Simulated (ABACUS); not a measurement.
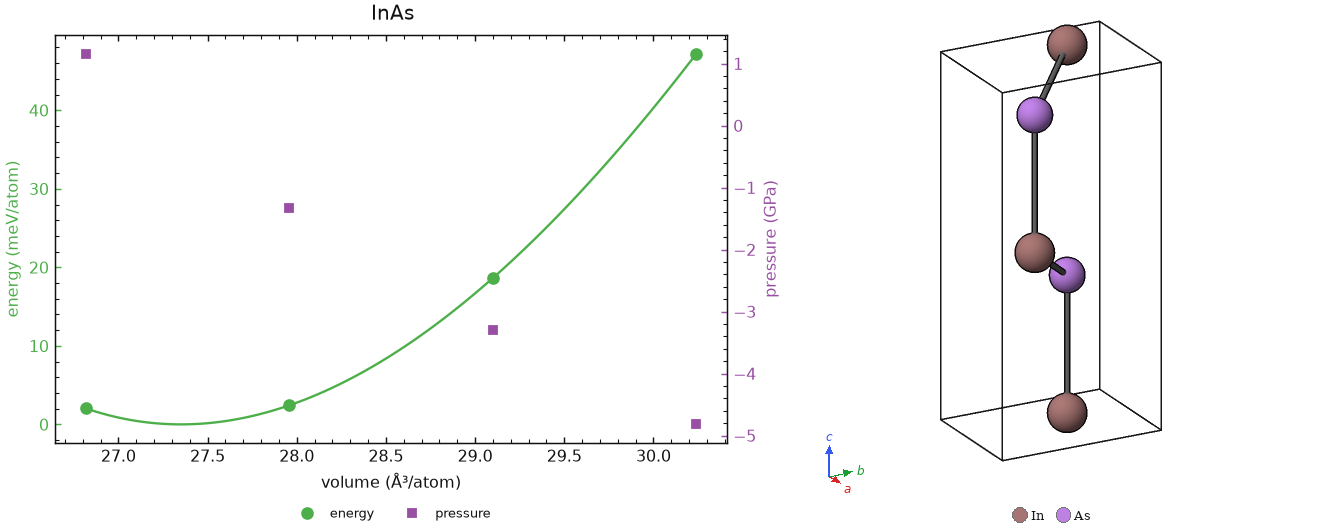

The figure shows the energy and pressure against volume for InAs, space group P6_3mc (No. 186). The conventional cell is drawn beside the plot.

Structure:
```cif
data_structure
_symmetry_space_group_name_H-M 'P 1'
_symmetry_Int_Tables_number 1
_cell_length_a 4.3114
_cell_length_b 4.3114
_cell_length_c 7.0888
_cell_angle_alpha 90.000
_cell_angle_beta 90.000
_cell_angle_gamma 120.000
_cell_volume 114.11
loop_
_atom_site_label
_atom_site_type_symbol
_atom_site_fract_x
_atom_site_fract_y
_atom_site_fract_z
_atom_site_occupancy
In1 In 0.33333 0.66667 0.00059 1
In2 In 0.66667 0.33333 0.50059 1
As1 As 0.33333 0.66667 0.37491 1
As2 As 0.66667 0.33333 0.87491 1
```

Method: DFT in plane waves or numerical atomic orbitals with pseudopotentials, no spin polarisation; energies at scaled volumes of the given cell, shape and fractions fixed, counted from the fit's minimum, third-order Birch-Murnaghan fit (ABACUS 3.10.1). Level: LDA.

```json
{"setting": "k mesh", "value": "6×6×3"}
{"setting": "occupations", "value": "Fermi–Dirac"}
{"setting": "smearing width", "value": "0.05 eV"}
{"setting": "potentials", "value": "PseudoDojo NC SR 0.4.1 LDA standard"}
{"setting": "wave cutoff", "value": "1102 eV"}
{"setting": "density cutoff", "value": "4408 eV"}
{"setting": "program settings", "value": "basis pw"}
```

What equilibrium volume and bulk modulus follow from the curve?

A third-order Birch–Murnaghan fit gives V0 = 27.35 Å³/atom, B0 = 60.3 GPa and B′ = 4.9.

How does the pressure vary with volume?

It falls from 1.16 GPa at volume 26.82 Å³/atom to −4.82 GPa at 30.24 Å³/atom, and changes sign near 27.3 Å³/atom.

Keep in mind: shape and atomic fractions are frozen while scaling, which makes layered, chain and framework solids too stiff.

The computed values:

```json
{"volume (Å³/atom)": "26.82", "energy (meV/atom)": "2.04", "pressure (GPa)": "1.16"}
{"volume (Å³/atom)": "27.96", "energy (meV/atom)": "2.43", "pressure (GPa)": "-1.33"}
{"volume (Å³/atom)": "29.10", "energy (meV/atom)": "18.63", "pressure (GPa)": "-3.29"}
{"volume (Å³/atom)": "30.24", "energy (meV/atom)": "47.20", "pressure (GPa)": "-4.82"}
```

Run times: 5 timed runs behind this (LDA equation of state; inputs of 4 atoms) needed 16 to 75 s of wall time each (median 20 s), on 4 MPI ranks of AMD EPYC 9R14 (Zen 4). Launch command: `OMP_NUM_THREADS=1 mpirun -np 4 abacus > log`. The hosts were shared with other jobs.
